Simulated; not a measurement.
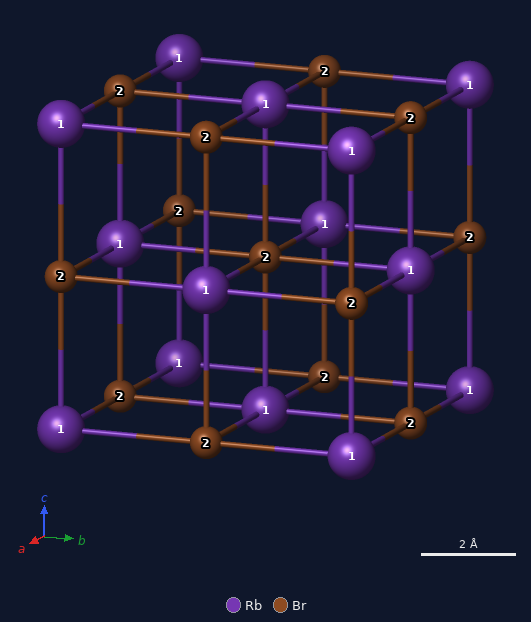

*The input geometry (ball-and-stick view of the cell 4 times as large as that of the calculation, set on its symmetry axes, seen slightly off an axis; atoms are numbered from 1 in the order of the input).*

# Phonon calculation of RbBr

- system: RbBr (Fm-3m, 2 atoms in the cell)
- method: DFT, r2SCAN, PAW with the program's default frozen-core files, scalar-relativistic; harmonic phonons by finite displacements, no spin polarisation

The structure derives from an entry of the Crystallography Open Database. It belongs to a series of runs on one base structure; here: zone-centre phonons by PAW under 2 GPa. Figures and captions count atoms from 1; the log counts them from 0 in places.

The input:
```yaml
crystal:
  lattice:
    - [3.34103751406, 3.34103751406, 0.0]
    - [-3.34103751406, 3.34103751406, 0.0]
    - [0.0, 3.34103751406, 3.34103751406]
  atoms:
    - { symbol: Rb, position: [0.0, 0.0, 0.0] }
    - { symbol: Br, position: [0.5, 0.5, 0.0] }
kpoints:
  mp_grid: { grid: [6, 6, 6] }
scf:
  occupations: { method: fixed }
hamiltonian:
  xc: r2scan
  pseudopotentials: { kind: paw }
phonons:
  supercell: [1, 1, 1]
```

Command:
```bash
dft run input.yaml --threads 1 --pin off --max-ram 3072MiB --backend cpu --events-out ev --progress --plain --runs-dir out
```

The program's output:
```
Engine: dft, aarch64-unknown-linux-gnu
Pseudopotentials: kind: paw
Pseudopotential: Rb, paw, valence charge 9, recommended cutoff 500 eV (meta_gga), Rb.paw
Pseudopotential: Br, paw, valence charge 7, recommended cutoff 500 eV (meta_gga), Br.paw
Functional definition: r2SCAN
  parameter k0 = 0.174
  parameter k1 = 0.065
  parameter a1 = 4.9479
  exchange = r2scan_x(k0 = k0, k1 = k1, a1 = a1)
  correlation = r2scan_c
Crystal: 2 atoms, lattice volume = 74.589 Å³
Basis set: ecut = 500 eV, 1917 PW (Γ), exchange–correlation on 288×288×288 points (512 copies of the dense FFT grid, shifted against one another)
Bands: 12, of which v1, the nominal top of the filled ones, is band 8 counted from 1 (7 counted from 0)
Symmetry: 48 space group operations
k-points: 16 of 216
Non-local potential: Rb, projectors of the file, l = 0: 3, l = 1: 2, l = 2: 2
Non-local potential: Br, projectors of the file, l = 0: 2, l = 1: 2, l = 2: 2
PAW form: soft (Blöchl's): semilocal exchange-correlation on the pseudo side does not see the compensation charge
PAW frozen core: Rb, regenerated for the run's functional (the file was generated under x = pbe(κ = 0.804, μ = 0.2195149727645171), c = pbe(β = 0.06672455060314922))
PAW frozen core: Br, regenerated for the run's functional (the file was generated under x = pbe(κ = 0.804, μ = 0.2195149727645171), c = pbe(β = 0.06672455060314922))
PAW one-centre angular grid: Rb, 302 points (default); XC on 160 Gauss nodes
PAW one-centre angular grid: Br, 302 points (default); XC on 160 Gauss nodes
Initial density: superposition of atomic densities (neutral atoms: chi_scale 0, normalization atom), corrected by the library's trained network
Initial wavefunctions: pseudopotential atomic-orbital guess
Functional: x = r2scan, c = r2scan; τ floored in thin density (d = 2e-4 eV/Å³)
SCF iter   1: F=—  HF=-6074.768318 eV  |F-HF|=—  |Δ(HF+E_count)|=         —  Δρ=2.64e-3  dr2=2.68e-3  dr2_τ=3.41e-3  ethr=1.77e-3  ⟨swp⟩=6.6  Hψ=1143  notcnv=0  defer=30
preconditioner: auto → none  [insulator: Δε(μ)=5.267 eV  Ē_g=14.354 eV  n_scr=14 (ndim 8)  ℏωp=16.1 eV  f_vac=0.055  ε∞_Penn≈2.3]
SCF iter   2: F=—  HF=-6074.785818 eV  |F-HF|=—  |Δ(HF+E_count)|=   1.75e-2  Δρ=1.46e-3  dr2=4.65e-4  dr2_τ=1.04e-4  ethr=1.68e-5  ⟨swp⟩=3.1  Hψ=520  notcnv=0  defer=30
SCF iter   3: F=—  HF=-6074.786069 eV  |F-HF|=—  |Δ(HF+E_count)|=   2.51e-4  Δρ=3.46e-4  dr2=4.13e-5  dr2_τ=1.09e-5  ethr=2.91e-6  ⟨swp⟩=3.0  Hψ=338  notcnv=0  defer=30
SCF iter   4: F=—  HF=-6074.786085 eV  |F-HF|=—  |Δ(HF+E_count)|=   1.53e-5  Δρ=2.11e-5  dr2=4.35e-7  dr2_τ=9.33e-8  ethr=2.58e-7  ⟨swp⟩=2.1  Hψ=261  notcnv=0  defer=30
SCF iter   5: F=—  HF=-6074.786084 eV  |F-HF|=—  |Δ(HF+E_count)|=   5.04e-7  Δρ=6.93e-6  dr2=1.89e-8  dr2_τ=6.43e-9  ethr=2.72e-9  ⟨swp⟩=2.0  Hψ=304  notcnv=0  defer=9
SCF iter   6: F=—  HF=-6074.786084 eV  |F-HF|=—  |Δ(HF+E_count)|=   3.16e-8  Δρ=1.72e-6  dr2=1.01e-9  dr2_τ=4.08e-10  ethr=1.18e-10  ⟨swp⟩=2.0  Hψ=318  notcnv=0  defer=9
SCF iter   7: F=-6074.786084 eV  HF=-6074.786084 eV  |F-HF|=1.09e-11  |Δ(HF+E_count)|=  3.31e-10  Δρ=1.83e-7  dr2=7.39e-12  dr2_τ=1.88e-12  ethr=1.00e-12  ⟨swp⟩=8.8  Hψ=1247  notcnv=0
SCF 1 converged in 7 iterations: F = -6074.786084 eV  dr2 = 7.39e-12
  greatest PAW one-centre occupation: 0.974 electrons in one spin orbital (limit 2), on the Rb atom at site 0 (counted from 0), in its partial waves of l = 0
Initial density: handed on by an earlier stage of this run
Initial wavefunctions: those handed on with the density
iter 1 solved again at ethr=1.00e-12 eV; its pass at ethr=3.10e-3 eV (dr2=7.22e-12 eV) is discarded
SCF iter   1: F=—  HF=-6074.786084 eV  |F-HF|=—  |Δ(HF+E_count)|=         —  Δρ=1.83e-7  dr2=7.40e-12  dr2_τ=1.89e-12  ethr=1.00e-12  ⟨swp⟩=2.4  Hψ=1142  notcnv=0
preconditioner: auto → none  [insulator: Δε(μ)=5.184 eV  Ē_g=14.290 eV  n_scr=14 (ndim 8)  ℏωp=16.1 eV  f_vac=0.056  ε∞_Penn≈2.3]
SCF iter   2: F=-6074.786084 eV  HF=-6074.786084 eV  |F-HF|=4.55e-12  |Δ(HF+E_count)|=  7.28e-12  Δρ=9.22e-8  dr2=1.84e-12  dr2_τ=6.99e-13  ethr=1.00e-12  ⟨swp⟩=4.0  Hψ=613  notcnv=0
SCF 2 converged in 2 iterations: F = -6074.786084 eV  dr2 = 1.84e-12
Symmetry: 8 space group operations
k-points: 30 of 216 (time reversal used)
iter 1 solved again at ethr=1.06e-8 eV; its pass at ethr=3.10e-3 eV (dr2=1.70e-6 eV) is discarded
SCF iter   1: F=—  HF=-6074.786078 eV  |F-HF|=—  |Δ(HF+E_count)|=         —  Δρ=2.05e-5  dr2=5.65e-7  dr2_τ=2.55e-8  ethr=1.06e-8  ⟨swp⟩=4.4  Hψ=2531  notcnv=0  defer=58
SCF iter   2: F=—  HF=-6074.786078 eV  |F-HF|=—  |Δ(HF+E_count)|=   5.79e-7  Δρ=7.22e-6  dr2=2.57e-8  dr2_τ=1.90e-9  ethr=3.53e-9  ⟨swp⟩=2.1  Hψ=522  notcnv=0  defer=58
SCF iter   3: F=—  HF=-6074.786078 eV  |F-HF|=—  |Δ(HF+E_count)|=   3.20e-8  Δρ=2.97e-6  dr2=3.47e-9  dr2_τ=2.98e-10  ethr=1.60e-10  ⟨swp⟩=2.8  Hψ=561  notcnv=0  defer=58
SCF iter   4: F=—  HF=-6074.786078 eV  |F-HF|=—  |Δ(HF+E_count)|=   9.09e-9  Δρ=3.91e-7  dr2=1.05e-10  dr2_τ=2.12e-11  ethr=2.17e-11  ⟨swp⟩=2.0  Hψ=570  notcnv=0  defer=58
SCF iter   5: F=-6074.786078 eV  HF=-6074.786078 eV  |F-HF|=1.82e-12  |Δ(HF+E_count)|=  1.97e-10  Δρ=4.88e-8  dr2=9.68e-13  dr2_τ=8.94e-14  ethr=1.00e-12  ⟨swp⟩=7.0  Hψ=1830  notcnv=0
SCF 3 converged in 5 iterations: F = -6074.786078 eV  dr2 = 9.68e-13
iter 1 solved again at ethr=1.48e-8 eV; its pass at ethr=3.10e-3 eV (dr2=2.37e-6 eV) is discarded
SCF iter   1: F=—  HF=-6074.786081 eV  |F-HF|=—  |Δ(HF+E_count)|=         —  Δρ=2.07e-5  dr2=5.79e-7  dr2_τ=2.62e-8  ethr=1.48e-8  ⟨swp⟩=3.7  Hψ=2421  notcnv=0  defer=50
SCF iter   2: F=—  HF=-6074.786078 eV  |F-HF|=—  |Δ(HF+E_count)|=   2.76e-6  Δρ=7.15e-6  dr2=2.42e-8  dr2_τ=2.12e-9  ethr=3.62e-9  ⟨swp⟩=2.1  Hψ=535  notcnv=0  defer=31
SCF iter   3: F=—  HF=-6074.786078 eV  |F-HF|=—  |Δ(HF+E_count)|=   3.21e-8  Δρ=3.02e-6  dr2=3.60e-9  dr2_τ=2.93e-10  ethr=1.52e-10  ⟨swp⟩=2.4  Hψ=567  notcnv=0  defer=32
SCF iter   4: F=—  HF=-6074.786078 eV  |F-HF|=—  |Δ(HF+E_count)|=   9.50e-9  Δρ=3.60e-7  dr2=9.71e-11  dr2_τ=2.04e-11  ethr=2.25e-11  ⟨swp⟩=2.0  Hψ=570  notcnv=0  defer=32
SCF iter   5: F=-6074.786078 eV  HF=-6074.786078 eV  |F-HF|=2.73e-12  |Δ(HF+E_count)|=  1.58e-10  Δρ=4.85e-8  dr2=1.03e-12  dr2_τ=9.48e-14  ethr=1.00e-12  ⟨swp⟩=7.0  Hψ=1831  notcnv=0
SCF 4 converged in 5 iterations: F = -6074.786078 eV  dr2 = 1.03e-12
SCF converged after 2 iterations
Free energy (F): -6074.786084 eV
Harris-Foulkes:  -6074.786084 eV  (|F-HF|=4.55e-12)
Internal energy: -6074.786084 eV  (E = F + TS)
E sigma→0 (E₀):  -6074.786084 eV
Fermi energy:    1.355424 eV
--- Per-component energies (eV) ---
  E_band       = -107.956302
  E_kinetic    = 329.522555
  E_local      = -769.996806  (includes V_loc(G=0)·N_el)
  E_nonlocal   = 242.281216
  E_hartree    = 196.068626
  E_xc         = -377.252386
  E_vxc        = -267.871359  (∫ρ·V_xc dr)
  E_paw        = -4904.944440  (= ΣΔE_a)
  E_vpaw       = -48.096242  (= ΣTr[D̂ρ^β])
  E_aug_tail   = -0.000000  (compensation charges beyond the density's cutoff)
  E_vtau       = 14.067081  (kinetic-family band-sum trace: ∫τ·v_τ [+ j·A + Jᵃ·Aᵃ] dr)
  E_ewald      = -790.159727
  E_core_change = -0.305121  (= ΣΔE_core)
  E_smearing   = -0.000000  (= −TS)
  E_closure    = 0.000000  (closes the sum)
  Σ components = -6074.786084   (vs F -6074.786084, Δ=0.00e0)
--- Forces (eV/Å), atoms counted from 1 ---
  atom   1  Rb    -0.00000000     0.00000000    -0.00000000
  atom   2  Br    -0.00000000    -0.00000000    -0.00000000
  max |Σ_I F_I| component: 8.41e-30 eV/Å
--- Band table (eV; the first three rows and the last of 16) ---
  k-point 0: bands = ["-23.6805", "-11.3266", "-7.1990", "-7.1990", "-7.1990", "1.3554", "1.3554", "1.3554", "6.5393", "9.2395", "9.2395", "9.2395"]
  k-point 1: bands = ["-23.6756", "-11.3397", "-7.2228", "-7.2228", "-7.1602", "0.8768", "1.2966", "1.2966", "7.3303", "8.5195", "10.0201", "10.0201"]
  k-point 2: bands = ["-23.6662", "-11.3086", "-7.2834", "-7.2710", "-7.2710", "0.6730", "1.2177", "1.2177", "7.6438", "8.6740", "11.1762", "12.0240"]
  k-point 15: bands = ["-23.6625", "-11.3244", "-7.3298", "-7.3164", "-7.1640", "0.6409", "0.9760", "0.9881", "8.9885", "9.2105", "11.1087", "11.2671"]
--- Phonons: 2 displaced members + reference (amplitude 0.0025 Å, Σ member SCF iterations 10) ---
  symmetry images taken by strict's conditions (phonons.symmetry_images: auto; settled by no image being taken that strict refuses)
  ASR residual: 3.312e-5 → 0.000e0 eV/Å²; symmetrization residual: 1.864e-5 eV/Å²
  largest component of a force at the reference: 8.4e-30 eV/Å
  ASR residual per site (eV/Å²): 3.31e-5 1.33e-5
  Γ frequencies (cm⁻¹): 0.00 0.00 0.00 111.31 111.31 111.31
  density of states and harmonic sums: on the 16×16×18 q-mesh, interpolated from the force constants of a 1×1×1 supercell (no non-analytic term)
  largest difference from the sums on the solved wave vectors: F 6.83e-1 eV, S 9.42e-4 and C_V 2.58e-4 eV/K
  zero-point energy: 0.028532 eV/cell   skipped modes (ω ≤ 0): 3   left out of the sums: 1.09e-4 of the cell's modes: C_V's classical limit lies that fraction below 3 k_B per atom; for a crystal, a wire or a layer, F and S can be off by more, and a phonons.interpolated_qmesh denser along its periods is the remedy for the sampling
```

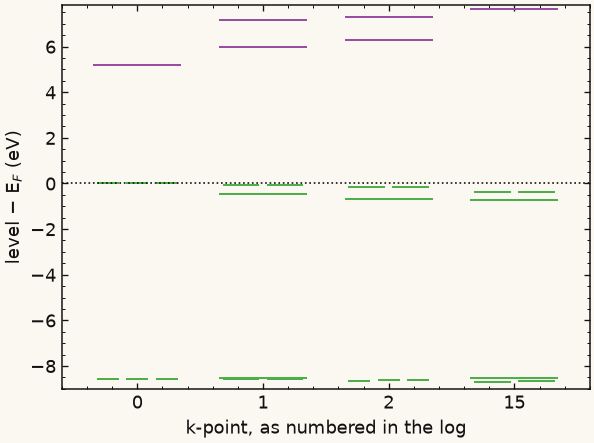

*Kohn–Sham levels near the Fermi level (dotted) at the few k-points that the log prints; levels within 0.02 eV of each other stand side by side.*

Among these points the highest filled and lowest empty levels are 5.18 eV apart, which is the gap on the mesh.

Key numbers:

- outcome: converged
- space group (tolerance 0.01 Å): Fm-3m (225)
- electrons treated: 16
- free energy: −6074.7861 eV
- Fermi energy: 1.355 eV
- gap on the k-point mesh: 5.18 eV
- largest force (length of the vector): under 0.001 eV/Å
- hardware: 1 thread of Arm Neoverse V2, 24 GiB of memory available, shared host
- wall time: 43 s
- peak memory: 1.7 GiB
